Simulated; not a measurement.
# C₃H₅+ (SMILES C=[C+]C): one structure at several levels

The atoms stand at a structure displaced at random from a GFN2-xTB minimum. How far do the functionals agree with CCSD(T) there?

The runs use an electronic-structure code, Gaussian basis; single points in def2-TZVPP.

Cores are frozen in the correlated methods.

## 1. The starting structure

8 atoms, charge 1, spin multiplicity 1.

Atoms are counted from 1 here; the program's logs count them from 0.

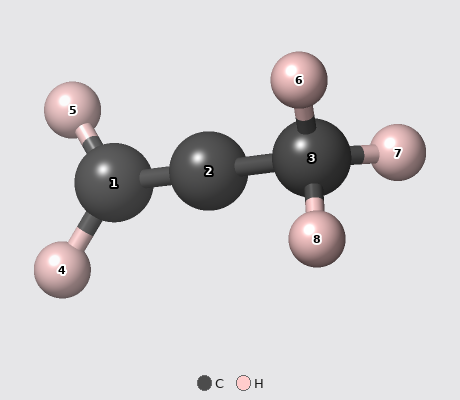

Start geometry, drawn with carbon dark grey, hydrogen pink; atoms are numbered from 1 in the order of the file.

As a file:

```xyz
8
charge 1, multiplicity 1
C    -0.9122    0.6674   -0.8760
C    -0.1150    0.0913   -0.1235
C     0.7550   -0.5313    0.6706
H    -1.9398    0.3759   -1.0149
H    -0.6941    1.5022   -1.4757
H     1.2186    0.1739    1.3283
H     1.4537   -1.1339    0.1579
H     0.1993   -1.1665    1.3105
```

## 2. CCSD(T)/def2-TZVPP

run/in.yaml

```yaml
crystal:
  periodic: [false, false, false]
  atoms:
    - {symbol: C, position_ang: [-0.912200, 0.667400, -0.876000]}
    - {symbol: C, position_ang: [-0.115000, 0.091300, -0.123500]}
    - {symbol: C, position_ang: [0.755000, -0.531300, 0.670600]}
    - {symbol: H, position_ang: [-1.939800, 0.375900, -1.014900]}
    - {symbol: H, position_ang: [-0.694100, 1.502200, -1.475700]}
    - {symbol: H, position_ang: [1.218600, 0.173900, 1.328300]}
    - {symbol: H, position_ang: [1.453700, -1.133900, 0.157900]}
    - {symbol: H, position_ang: [0.199300, -1.166500, 1.310500]}
basis:
  gaussian: {orbitals: def2-TZVPP}
total_charge: 1
correlation: {method: ccsd_t}
output: {forces: true}
```

The command line of these runs was not kept.

The program printed (excerpt; [...] marks lines left out):

```text
Functional definition: HF
  name "HF"
  cite "Fock, Z. Phys. 61, 126 (1930) doi:10.1007/BF01340294"
  parent pbe
[...]
939 factors; integrals over basis functions are off by at most 7.6e-4 eV
[...]
mean field -3161.99030711 eV, -116.2010005122 hartree, gradient 2.1e-6 eV, S^2 0.000000; 0 other end points of the search recorded, 0 dependent functions left out
3 core orbitals not correlated: weight in the atoms' cores, before any rotation towards them, 1.000 or more for the frozen orbitals, at most 0.000 for the correlated occupied ones
reference -3161.99030711 eV, -116.2010005122 hartree; 8, 8 occupied and 152, 152 virtual orbitals, 939 factors
second order -12.38299433 eV of doubles, -0.00000000 eV of singles
cycle   1  -12.87788313 eV  change   -4.9e-1 eV  update   8.6e-2
[...]
cycle  11  -13.29273655 eV  change   -7.3e-6 eV  update   3.3e-6
perturbative correction -0.56225865 eV, -0.0206626244 hartree
[...]
Total energy: -3175.84530231 eV, -116.7101621947 hartree
Atom 0 at    -0.912200     0.667400    -0.876000 Å, force    -2.065697     0.437155    -1.064240 eV/Å
Atom 1 at    -0.115000     0.091300    -0.123500 Å, force    -0.867517     0.592644    -0.886874 eV/Å
Atom 2 at     0.755000    -0.531300     0.670600 Å, force     2.387980    -0.716006     1.357547 eV/Å
Atom 3 at    -1.939800     0.375900    -1.014900 Å, force    -0.533371    -0.489163     0.212463 eV/Å
Atom 4 at    -0.694100     1.502200    -1.475700 Å, force     0.762380     1.292127    -0.749529 eV/Å
Atom 5 at     1.218600     0.173900     1.328300 Å, force     0.452694     0.590917     0.718003 eV/Å
Atom 6 at     1.453700    -1.133900     0.157900 Å, force     0.905355    -0.748292    -0.677412 eV/Å
Atom 7 at     0.199300    -1.166500     1.310500 Å, force    -1.041823    -0.959382     1.090043 eV/Å
Dipole moment:    -0.074784     0.015965    -0.008399 e Å
```

Run time: 49 s. Hardware: 4 threads, shared host; peak memory 2.5 GiB.

## 3. PBE0-D4/def2-TZVPP

Changes to run/in.yaml since step 2:

```diff
@@ -14,3 +14,3 @@
 total_charge: 1
-correlation: {method: ccsd_t}
-output: {forces: true}
+hamiltonian: {xc: pbe0, dispersion: d4}
+output: {forces: true, orbitals: {seedname: orbitals}}
```

The log in run was not kept; the run's report gives a total energy of -3179.258276 eV.

Wall time 1.1 s (4 threads, shared host); peak memory 0.26 GiB.

## 4. wB97M-V/def2-TZVPP

Changes to run/in.yaml since step 3:

```diff
@@ -14,3 +14,3 @@
 total_charge: 1
-hamiltonian: {xc: pbe0, dispersion: d4}
-output: {forces: true, orbitals: {seedname: orbitals}}
+hamiltonian: {xc: {name: wB97M-V}}
+output: {forces: true}
```

The log in run was not kept; the run's report gives a total energy of -3181.514711 eV.

Wall time 3.3 s (4 threads, shared host); peak memory 0.33 GiB.

## 5. r2SCAN-D4/def2-TZVPP

Changes to run/in.yaml since step 4:

```diff
@@ -14,3 +14,3 @@
 total_charge: 1
-hamiltonian: {xc: {name: wB97M-V}}
+hamiltonian: {xc: r2scan, dispersion: d4}
 output: {forces: true}
```

The log in run was not kept; the run's report gives a total energy of -3181.280430 eV.

Run time: 1.6 s. Hardware: 4 threads, shared host; peak memory 0.16 GiB.

## 6. PBE-D4/def2-TZVPP

Changes to run/in.yaml since step 5:

```diff
@@ -14,3 +14,3 @@
 total_charge: 1
-hamiltonian: {xc: r2scan, dispersion: d4}
+hamiltonian: {xc: pbe, dispersion: d4}
 output: {forces: true}
```

The log in run was not kept; the run's report gives a total energy of -3178.891193 eV.

Wall time 0.8 s (4 threads, shared host); peak memory 0.14 GiB.

## 7. wB97X-V/def2-TZVPP

Changes to run/in.yaml since step 6:

```diff
@@ -14,3 +14,3 @@
 total_charge: 1
-hamiltonian: {xc: pbe, dispersion: d4}
+hamiltonian: {xc: {name: wB97X-V}}
 output: {forces: true}
```

The program printed (excerpt; [...] marks lines left out):

```text
Functional definition: wB97X-V
  name "wB97X-V"
  cite "Mardirossian & Head-Gordon, Phys. Chem. Chem. Phys. 16, 9904 (2014) doi:10.1039/C3CP54374A"
  cite "Becke, J. Chem. Phys. 107, 8554 (1997) doi:10.1063/1.475007"
  cite "Vydrov & Van Voorhis, J. Chem. Phys. 133, 244103 (2010) doi:10.1063/1.3521275"
[...]
      + integral(e_c_pw_opposite_spin*poly(b97_u_opposite, cos0, cos1)) + vv10(b, c)
835 factors; their error is unknown
222 factors; integrals over basis functions are off by at most 1.2e-5 eV
[...]
mean field -3182.16940720 eV, -116.9425687625 hartree, gradient 2.2e-5 eV, S^2 0.000000; 0 other end points of the search recorded, 0 dependent functions left out
[...]
reference -3182.16940555 eV, -116.9425687022 hartree; 11, 11 occupied and 152, 152 virtual orbitals, 835 factors
Total energy: -3182.16940555 eV, -116.9425687022 hartree
Atom 0 at    -0.912200     0.667400    -0.876000 Å, force    -1.605013     0.099639    -0.622685 eV/Å
Atom 1 at    -0.115000     0.091300    -0.123500 Å, force    -1.160026     0.794881    -1.168856 eV/Å
Atom 2 at     0.755000    -0.531300     0.670600 Å, force     2.141569    -0.551234     1.155079 eV/Å
Atom 3 at    -1.939800     0.375900    -1.014900 Å, force    -0.554195    -0.506426     0.219299 eV/Å
Atom 4 at    -0.694100     1.502200    -1.475700 Å, force     0.783626     1.324733    -0.768185 eV/Å
Atom 5 at     1.218600     0.173900     1.328300 Å, force     0.477024     0.625826     0.768745 eV/Å
Atom 6 at     1.453700    -1.133900     0.157900 Å, force     0.956973    -0.801896    -0.708558 eV/Å
Atom 7 at     0.199300    -1.166500     1.310500 Å, force    -1.039957    -0.985523     1.125161 eV/Å
Dipole moment:    -0.064064     0.007718     0.003528 e Å
```

Run time: 3 s. Hardware: 4 threads, shared host; peak memory 0.32 GiB.

## 8. r2SCAN0-D4/def2-TZVPP

Changes to run/in.yaml since step 7:

```diff
@@ -14,3 +14,3 @@
 total_charge: 1
-hamiltonian: {xc: {name: wB97X-V}}
+hamiltonian: {xc: {name: r2SCAN0}, dispersion: d4}
 output: {forces: true}
```

The program printed (excerpt; [...] marks lines left out):

```text
Functional definition: r2SCAN0
  name "r2SCAN0"
  cite "Bursch, Neugebauer, Ehlert & Grimme, J. Chem. Phys. 156, 134105 (2022) doi:10.1063/5.0086040"
  cite "Furness, Kaplan, Ning, Perdew & Sun, J. Phys. Chem. Lett. 11, 8208 (2020) doi:10.1021/acs.jpclett.0c02405"
  cite "Furness, Kaplan, Ning, Perdew & Sun, J. Phys. Chem. Lett. 11, 9248 (2020) doi:10.1021/acs.jpclett.0c03077"
  parent r2scan
[...]
835 factors; their error is unknown
[...]
mean field -3180.86972614 eV, -116.8948063649 hartree, gradient 8.3e-5 eV, S^2 0.000000; 0 other end points of the search recorded, 0 dependent functions left out
[...]
reference -3180.86973410 eV, -116.8948066573 hartree; 11, 11 occupied and 152, 152 virtual orbitals, 835 factors
Total energy: -3180.89027342 eV, -116.8955614633 hartree
Atom 0 at    -0.912200     0.667400    -0.876000 Å, force    -1.350129    -0.076325    -0.388767 eV/Å
Atom 1 at    -0.115000     0.091300    -0.123500 Å, force    -1.075931     0.746250    -1.116556 eV/Å
Atom 2 at     0.755000    -0.531300     0.670600 Å, force     1.788052    -0.318557     0.850787 eV/Å
Atom 3 at    -1.939800     0.375900    -1.014900 Å, force    -0.404500    -0.448863     0.227537 eV/Å
Atom 4 at    -0.694100     1.502200    -1.475700 Å, force     0.729016     1.188181    -0.676670 eV/Å
Atom 5 at     1.218600     0.173900     1.328300 Å, force     0.411303     0.511332     0.678231 eV/Å
Atom 6 at     1.453700    -1.133900     0.157900 Å, force     0.844746    -0.706454    -0.614708 eV/Å
Atom 7 at     0.199300    -1.166500     1.310500 Å, force    -0.942556    -0.895565     1.040146 eV/Å
Dipole moment:    -0.055692     0.001624     0.011348 e Å
```

Wall time 1.8 s (4 threads, shared host); peak memory 0.28 GiB.

## 9. The levels compared

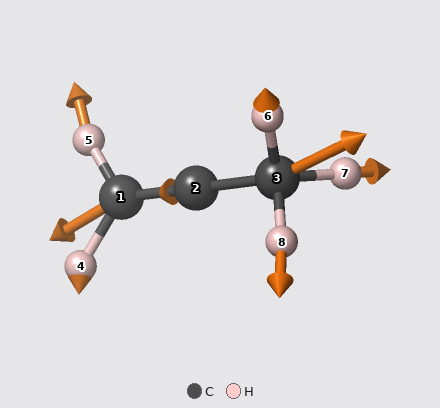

Forces at CCSD(T); the longest arrow is 2.84 eV/Å.

| method | RMS force component (eV/Å) | RMS error against CCSD(T) (eV/Å) | angle to CCSD(T) forces (°) |
| --- | --- | --- | --- |
| CCSD(T) | 1.021 | reference | reference |
| PBE0-D4 | 0.873 | 0.289 | 15.1 |
| wB97M-V | 0.921 | 0.232 | 12.4 |
| r2SCAN-D4 | 0.849 | 0.301 | 15.2 |
| PBE-D4 | 0.917 | 0.345 | 19.5 |
| wB97X-V | 0.973 | 0.191 | 10.6 |
| r2SCAN0-D4 | 0.842 | 0.303 | 15.1 |

Energy less the free neutral atoms in their ground states at the same level (atoms from separate runs):

Differences are taken before rounding.

| method | rung | energy less atoms (kJ/mol) | from CCSD(T) (kJ/mol) |
| --- | --- | --- | --- |
| PBE-D4 | GGA | -2457.8 | -178.8 |
| r2SCAN-D4 | meta-GGA | -2393.2 | -114.2 |
| PBE0-D4 | hybrid | -2400.5 | -121.5 |
| r2SCAN0-D4 | hybrid | -2347.2 | -68.3 |
| wB97X-V | range-separated hybrid | -2363.8 | -84.8 |
| wB97M-V | range-separated hybrid | -2386.0 | -107.0 |
| Hartree-Fock | wavefunction | -1639.7 | +639.3 |
| MP2 | wavefunction | -2313.7 | -34.7 |
| CCSD | wavefunction | -2240.7 | +38.3 |
| CCSD(T) | wavefunction | -2279.0 | 0 |

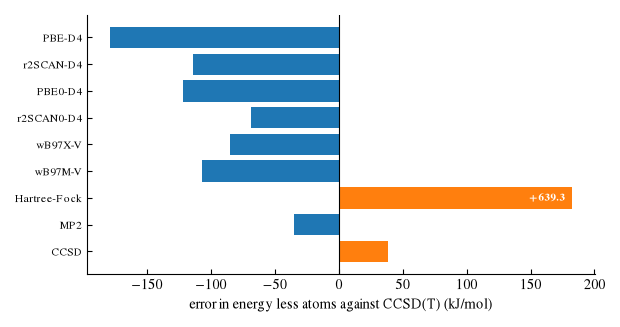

Error of each method against CCSD(T). Bars with a number in them are cut short.

What each level took, beside its miss in the forces (shared host):

| method | time | RMS force error (eV/Å) |
| --- | --- | --- |
| CCSD(T) | 49 s | 0 |
| PBE0-D4 | 1.1 s | 0.289 |
| wB97M-V | 3.3 s | 0.232 |
| r2SCAN-D4 | 1.6 s | 0.301 |
| PBE-D4 | 0.8 s | 0.345 |
| wB97X-V | 3 s | 0.191 |
| r2SCAN0-D4 | 1.8 s | 0.303 |

## 10. Summary of results

| quantity | value |
| --- | --- |
| energy less free atoms, CCSD(T)/def2-TZVPP | -2279.0 kJ/mol |
| RMS force component | 0.842 to 1.021 eV/Å over the methods |
| RMS force error | PBE0-D4 0.289, wB97M-V 0.232, r2SCAN-D4 0.301, PBE-D4 0.345, wB97X-V 0.191, r2SCAN0-D4 0.303 eV/Å |
| HOMO and LUMO, PBE0-D4 | -15.15 and -9.36 eV |
| T1 diagnostic | 0.018 |

In words: Against CCSD(T) the functionals' energies less atoms differ by -178.8 to -68.3 kJ/mol, PBE-D4 by -178.8 kJ/mol. CCSD(T) in triple zeta still lacks some correlation energy of the bonds, so part of these gaps is its own basis error and they don't rank the functionals. On forces the order runs from wB97X-V to PBE-D4. Frozen-core CCSD(T) forces in triple zeta carry basis errors of their own, and this is one geometry, so small gaps rank nothing.
